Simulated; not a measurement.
# MoS₂ and MoTe₂: how the bands change down the column

MoS₂ and MoTe₂ in one structure type (P6₃/mmc), both from a PBE calculation by the program. They differ in one element alone, S and Te, which stand in one column of the periodic table. Each panel has its zero at its own valence-band top.

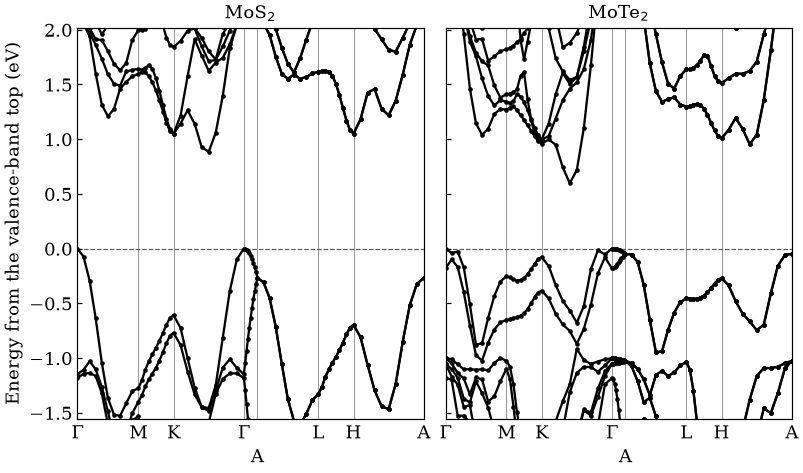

| compound | a (Å) | gap on the path (eV) | kind | valence top | conduction bottom |
| --- | --- | --- | --- | --- | --- |
| MoS₂ | 3.17 | 0.89 | indirect | Γ | between Γ and K (about 50 % of the way from Γ) |
| MoTe₂ | 3.50 | 0.60 | indirect | Γ | between K and Γ (about 40 % of the way from K) |

From MoS₂ to MoTe₂ the gap falls, from 0.89 to 0.60 eV. Both gaps are indirect on this path. Spin–orbit coupling is left out, which matters most for the heaviest of them.

Run times and hardware (SCF and bands, PBE, 6 atoms, k-mesh 12×12×2, cutoff 420 eV), on shared hosts:

| formula | hardware | wall time |
| --- | --- | --- |
| MoS2 | 1 × NVIDIA H100 80GB HBM3 (shared by up to 3 runs) with 4 threads of AMD EPYC 7R13 (Zen 3) | 7 s |
| Te2Mo | 1 × NVIDIA H100 80GB HBM3 (shared by up to 6 runs) with 3 threads of AMD EPYC 7R13 (Zen 3) | 8.9 s |
